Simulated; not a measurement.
Phonon calculation, with input and output: TlCl

System: TlCl (Pm-3m, 2 atoms in the cell).
Method: DFT, r2SCAN, PAW with the program's default frozen-core files, scalar-relativistic; harmonic phonons by finite displacements, no spin polarisation.

The structure derives from an entry of the Crystallography Open Database. It belongs to a series of runs on one base structure; here: zone-centre phonons by PAW.

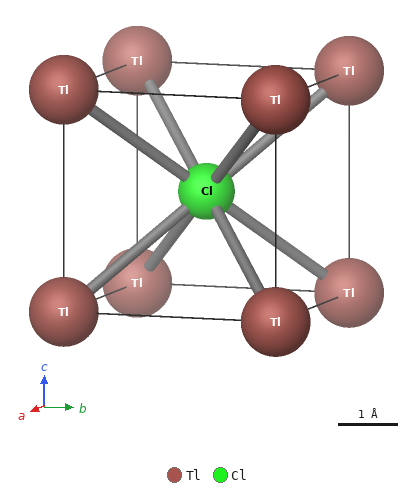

*The input geometry (ball-and-stick view of the cell of the calculation, seen slightly off an axis).*

### Input
```yaml
crystal:
  lattice:
    - [3.83701378079, 0.0, 0.0]
    - [0.0, 3.83701378079, 0.0]
    - [0.0, 0.0, 3.83701378079]
  atoms:
    - { symbol: Tl, position: [0.0, 0.0, 0.0] }
    - { symbol: Cl, position: [0.5, 0.5, 0.5] }
kpoints:
  mp_grid: { grid: [6, 6, 6] }
scf:
  occupations: { method: fixed }
hamiltonian:
  xc: r2scan
  pseudopotentials: { kind: paw }
phonons:
  supercell: [1, 1, 1]
```

Hardware: 1 thread of Intel Xeon (Sapphire Rapids), 64 GiB of memory available, shared host.

Launch command:
```bash
dft run input.yaml --threads 1 --pin off --max-ram 3072MiB --backend cpu --events-out ev --progress --plain --runs-dir out
```

### Output
```
Engine: dft, x86_64-unknown-linux-gnu
Pseudopotentials: kind: paw
Pseudopotential: Tl, paw, valence charge 13, recommended cutoff 500 eV (meta_gga), Tl.paw
Pseudopotential: Cl, paw, valence charge 7, recommended cutoff 500 eV (meta_gga), Cl.paw
Functional definition: r2SCAN
  parameter k0 = 0.174
  parameter k1 = 0.065
  parameter a1 = 4.9479
  exchange = r2scan_x(k0 = k0, k1 = k1, a1 = a1)
  correlation = r2scan_c
Crystal: 2 atoms, lattice volume = 56.491 Å³
Basis set: ecut = 500 eV, 1365 PW (Γ), exchange–correlation on 150×150×150 points (125 copies of the dense FFT grid, shifted against one another)
Bands: 14, of which v1, the nominal top of the filled ones, is band 10 counted from 1 (9 counted from 0)
Symmetry: 48 space group operations
k-points: 20 of 216
Non-local potential: Tl, projectors of the file, l = 0: 2, l = 1: 2, l = 2: 2, l = 3: 1
Non-local potential: Cl, projectors of the file, l = 0: 2, l = 1: 2, l = 2: 2
PAW form: soft (Blöchl's): semilocal exchange-correlation on the pseudo side does not see the compensation charge
PAW frozen core: Tl, regenerated for the run's functional (the file was generated under x = pbe(κ = 0.804, μ = 0.2195149727645171), c = pbe(β = 0.06672455060314922))
PAW frozen core: Cl, regenerated for the run's functional (the file was generated under x = pbe(κ = 0.804, μ = 0.2195149727645171), c = pbe(β = 0.06672455060314922))
PAW one-centre angular grid: Tl, 590 points (default); XC on 160 Gauss nodes
PAW one-centre angular grid: Cl, 302 points (default); XC on 160 Gauss nodes
Initial density: superposition of atomic densities (neutral atoms: chi_scale 0, normalization atom), corrected by the library's trained network
Initial wavefunctions: pseudopotential atomic-orbital guess
Functional: x = r2scan, c = r2scan; τ floored in thin density (d = 2e-4 eV/Å³)
SCF iter   1: F=—  HF=-12544.458915 eV  |F-HF|=—  |Δ(HF+E_count)|=         —  Δρ=6.82e-3  dr2=2.03e-2  dr2_τ=2.90e-3  ethr=1.77e-3  ⟨swp⟩=4.9  Hψ=1356  notcnv=0  defer=31
preconditioner: auto → none  [insulator: Δε(μ)=2.493 eV  Ē_g=14.272 eV  n_scr=6 (ndim 8)  ℏωp=22.1 eV  f_vac=0.000  ε∞_Penn≈3.4]
SCF iter   2: F=—  HF=-12544.455228 eV  |F-HF|=—  |Δ(HF+E_count)|=   3.69e-3  Δρ=1.65e-3  dr2=1.14e-3  dr2_τ=5.53e-4  ethr=1.01e-4  ⟨swp⟩=3.0  Hψ=698  notcnv=0  defer=37
SCF iter   3: F=—  HF=-12544.455191 eV  |F-HF|=—  |Δ(HF+E_count)|=   3.66e-5  Δρ=7.55e-4  dr2=1.74e-4  dr2_τ=1.86e-5  ethr=5.70e-6  ⟨swp⟩=2.1  Hψ=386  notcnv=0  defer=35
SCF iter   4: F=—  HF=-12544.455180 eV  |F-HF|=—  |Δ(HF+E_count)|=   1.12e-5  Δρ=1.64e-4  dr2=1.47e-5  dr2_τ=3.53e-6  ethr=8.68e-7  ⟨swp⟩=2.1  Hψ=364  notcnv=0  defer=26
SCF iter   5: F=—  HF=-12544.455180 eV  |F-HF|=—  |Δ(HF+E_count)|=   4.81e-7  Δρ=3.43e-5  dr2=2.56e-7  dr2_τ=1.81e-8  ethr=7.33e-8  ⟨swp⟩=2.0  Hψ=380  notcnv=0  defer=1
SCF iter   6: F=—  HF=-12544.455184 eV  |F-HF|=—  |Δ(HF+E_count)|=   4.17e-6  Δρ=2.95e-6  dr2=6.48e-9  dr2_τ=7.67e-10  ethr=1.28e-9  ⟨swp⟩=2.0  Hψ=480  notcnv=0
SCF iter   7: F=-12544.455184 eV  HF=-12544.455184 eV  |F-HF|=4.91e-11  |Δ(HF+E_count)|=  2.38e-10  Δρ=3.67e-7  dr2=5.86e-11  dr2_τ=8.84e-12  ethr=1.00e-12  ⟨swp⟩=5.7  Hψ=1684  notcnv=0
SCF 1 converged in 7 iterations: F = -12544.455184 eV  dr2 = 5.86e-11
  greatest PAW one-centre occupation: 0.965 electrons in one spin orbital (limit 2), on the Tl atom at site 0 (counted from 0), in its partial waves of l = 2
Initial density: handed on by an earlier stage of this run
Initial wavefunctions: those handed on with the density
iter 1 solved again at ethr=1.00e-12 eV; its pass at ethr=3.10e-3 eV (dr2=5.27e-11 eV) is discarded
SCF iter   1: F=—  HF=-12544.455184 eV  |F-HF|=—  |Δ(HF+E_count)|=         —  Δρ=3.67e-7  dr2=5.86e-11  dr2_τ=8.84e-12  ethr=1.00e-12  ⟨swp⟩=2.0  Hψ=1539  notcnv=0
preconditioner: auto → none  [insulator: Δε(μ)=2.505 eV  Ē_g=14.181 eV  n_scr=6 (ndim 8)  ℏωp=22.1 eV  f_vac=0.000  ε∞_Penn≈3.4]
SCF iter   2: F=-12544.455184 eV  HF=-12544.455184 eV  |F-HF|=1.64e-11  |Δ(HF+E_count)|=  4.55e-11  Δρ=1.82e-7  dr2=6.10e-12  dr2_τ=2.88e-12  ethr=1.00e-12  ⟨swp⟩=4.0  Hψ=840  notcnv=0
SCF 2 converged in 2 iterations: F = -12544.455184 eV  dr2 = 6.10e-12
Symmetry: 6 space group operations
k-points: 32 of 216 (time reversal used)
iter 1 solved again at ethr=3.66e-7 eV; its pass at ethr=3.10e-3 eV (dr2=7.33e-5 eV) is discarded
SCF iter   1: F=—  HF=-12544.455182 eV  |F-HF|=—  |Δ(HF+E_count)|=         —  Δρ=3.38e-5  dr2=8.41e-7  dr2_τ=2.28e-8  ethr=3.66e-7  ⟨swp⟩=3.1  Hψ=2687  notcnv=0  defer=59
SCF iter   2: F=—  HF=-12544.455183 eV  |F-HF|=—  |Δ(HF+E_count)|=   1.29e-6  Δρ=1.38e-5  dr2=6.27e-8  dr2_τ=1.47e-8  ethr=4.20e-9  ⟨swp⟩=2.2  Hψ=747  notcnv=0  defer=40
SCF iter   3: F=—  HF=-12544.455183 eV  |F-HF|=—  |Δ(HF+E_count)|=   3.78e-8  Δρ=5.26e-6  dr2=8.19e-9  dr2_τ=5.15e-10  ethr=3.14e-10  ⟨swp⟩=2.1  Hψ=740  notcnv=0  defer=40
SCF iter   4: F=—  HF=-12544.455183 eV  |F-HF|=—  |Δ(HF+E_count)|=   6.84e-9  Δρ=5.31e-7  dr2=2.42e-10  dr2_τ=2.44e-11  ethr=4.10e-11  ⟨swp⟩=2.1  Hψ=713  notcnv=0  defer=40
SCF iter   5: F=-12544.455183 eV  HF=-12544.455183 eV  |F-HF|=3.64e-12  |Δ(HF+E_count)|=  7.64e-11  Δρ=1.36e-7  dr2=3.41e-12  dr2_τ=8.73e-13  ethr=1.00e-12  ⟨swp⟩=4.1  Hψ=2251  notcnv=0
SCF 3 converged in 5 iterations: F = -12544.455183 eV  dr2 = 3.41e-12
iter 1 solved again at ethr=1.05e-8 eV; its pass at ethr=3.10e-3 eV (dr2=2.10e-6 eV) is discarded
SCF iter   1: F=—  HF=-12544.455183 eV  |F-HF|=—  |Δ(HF+E_count)|=         —  Δρ=3.36e-5  dr2=8.36e-7  dr2_τ=2.28e-8  ethr=1.05e-8  ⟨swp⟩=3.1  Hψ=2575  notcnv=0  defer=38
SCF iter   2: F=—  HF=-12544.455183 eV  |F-HF|=—  |Δ(HF+E_count)|=   1.85e-7  Δρ=1.39e-5  dr2=6.39e-8  dr2_τ=1.48e-8  ethr=4.18e-9  ⟨swp⟩=2.0  Hψ=725  notcnv=0  defer=38
SCF iter   3: F=—  HF=-12544.455183 eV  |F-HF|=—  |Δ(HF+E_count)|=   3.76e-8  Δρ=5.22e-6  dr2=8.05e-9  dr2_τ=5.21e-10  ethr=3.19e-10  ⟨swp⟩=2.1  Hψ=742  notcnv=0  defer=38
SCF iter   4: F=—  HF=-12544.455183 eV  |F-HF|=—  |Δ(HF+E_count)|=   6.72e-9  Δρ=4.71e-7  dr2=1.91e-10  dr2_τ=2.07e-11  ethr=4.02e-11  ⟨swp⟩=2.1  Hψ=724  notcnv=0  defer=38
SCF iter   5: F=-12544.455183 eV  HF=-12544.455183 eV  |F-HF|=7.28e-12  |Δ(HF+E_count)|=  5.09e-11  Δρ=1.30e-7  dr2=3.24e-12  dr2_τ=7.53e-13  ethr=1.00e-12  ⟨swp⟩=4.1  Hψ=2257  notcnv=0
SCF 4 converged in 5 iterations: F = -12544.455183 eV  dr2 = 3.24e-12
SCF converged after 2 iterations
Free energy (F): -12544.455184 eV
Harris-Foulkes:  -12544.455184 eV  (|F-HF|=1.64e-11)
Internal energy: -12544.455184 eV  (E = F + TS)
E sigma→0 (E₀):  -12544.455184 eV
Fermi energy:    4.889010 eV
--- Per-component energies (eV) ---
  E_band       = -50.443426
  E_kinetic    = 492.760974
  E_local      = -1195.790105  (includes V_loc(G=0)·N_el)
  E_nonlocal   = 346.517014
  E_hartree    = 424.798424
  E_xc         = -323.649031
  E_vxc        = -292.193886  (∫ρ·V_xc dr)
  E_paw        = -10855.509619  (= ΣΔE_a)
  E_vpaw       = -270.469316  (= ΣTr[D̂ρ^β])
  E_aug_tail   = 0.000054  (compensation charges beyond the density's cutoff)
  E_vtau       = 19.135014  (kinetic-family band-sum trace: ∫τ·v_τ [+ j·A + Jᵃ·Aᵃ] dr)
  E_ewald      = -1434.486249
  E_core_change = 0.903354  (= ΣΔE_core)
  E_smearing   = -0.000000  (= −TS)
  E_closure    = 0.000000  (closes the sum)
  Σ components = -12544.455184   (vs F -12544.455184, Δ=0.00e0)
--- Forces (eV/Å), atoms counted from 1 ---
  atom   1  Tl     0.00000000    -0.00000000    -0.00000000
  atom   2  Cl     0.00000000    -0.00000000     0.00000000
  max |Σ_I F_I| component: 4.47e-30 eV/Å
--- Band table (eV; the first three rows and the last of 20) ---
  k-point 0: bands = ["-9.5122", "-5.4254", "-5.4254", "-5.1765", "-5.1765", "-5.1765", "0.3934", "3.2832", "3.2832", "3.2832", "13.1997", "13.1997", "13.2234", "13.2234"]
  k-point 1: bands = ["-9.4531", "-5.4220", "-5.3814", "-5.1967", "-5.1967", "-5.1747", "0.1165", "3.3837", "3.3837", "3.5512", "10.9914", "12.8893", "12.8893", "13.3692"]
  k-point 2: bands = ["-9.3293", "-5.4151", "-5.2966", "-5.2364", "-5.2364", "-5.1711", "-0.3784", "3.5958", "3.5958", "4.2631", "8.6345", "12.2342", "12.2342", "13.8150"]
  k-point 19: bands = ["-8.9600", "-5.3543", "-5.3543", "-5.3543", "-5.1129", "-5.1129", "2.7711", "2.7711", "2.7711", "2.7765", "7.8021", "7.8021", "7.8021", "18.5932"]
--- Phonons: 2 displaced members + reference (amplitude 0.0025 Å, Σ member SCF iterations 10) ---
  symmetry images taken by strict's conditions (phonons.symmetry_images: auto; settled by no image being taken that strict refuses)
  ASR residual: 1.671e-3 → 0.000e0 eV/Å²; symmetrization residual: 4.088e-5 eV/Å²
  largest component of a force at the reference: 2.4e-30 eV/Å
  ASR residual per site (eV/Å²): 2.24e-4 1.67e-3
  Γ frequencies (cm⁻¹): 0.00 0.00 0.00 46.57 46.57 46.57
  density of states and harmonic sums: on the 16×16×16 q-mesh, interpolated from the force constants of a 1×1×1 supercell (no non-analytic term)
  largest difference from the sums on the solved wave vectors: F 9.89e-1 eV, S 1.25e-3 and C_V 2.58e-4 eV/K
  zero-point energy: 0.011148 eV/cell   skipped modes (ω ≤ 0): 3   left out of the sums: 1.22e-4 of the cell's modes: C_V's classical limit lies that fraction below 3 k_B per atom; for a crystal, a wire or a layer, F and S can be off by more, and a phonons.interpolated_qmesh denser along its periods is the remedy for the sampling
```

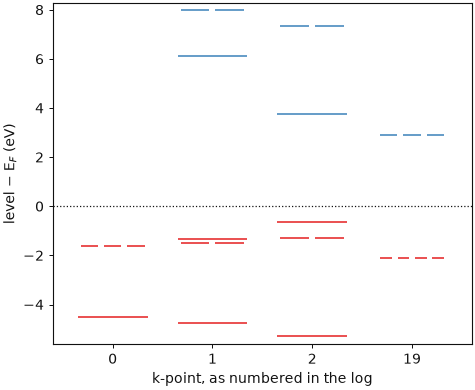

*Kohn–Sham levels near the Fermi level (dotted) at the few k-points that the log prints; levels within 0.02 eV of each other stand side by side.*

Among these points the highest filled and lowest empty levels are 3.54 eV apart; the gap on the full mesh, 2.50 eV, has an edge at a point that isn't printed.

### Results in brief

- outcome: converged
- space group (tolerance 0.01 Å): Pm-3m (221)
- electrons treated: 20
- free energy: −12544.4552 eV
- Fermi energy: 4.889 eV
- gap on the k-point mesh: 2.50 eV
- largest force (length of the vector): under 0.001 eV/Å
- wall time: 10 s
- peak memory: 0.6 GiB

Spin–orbit coupling is left out, which matters for Tl.
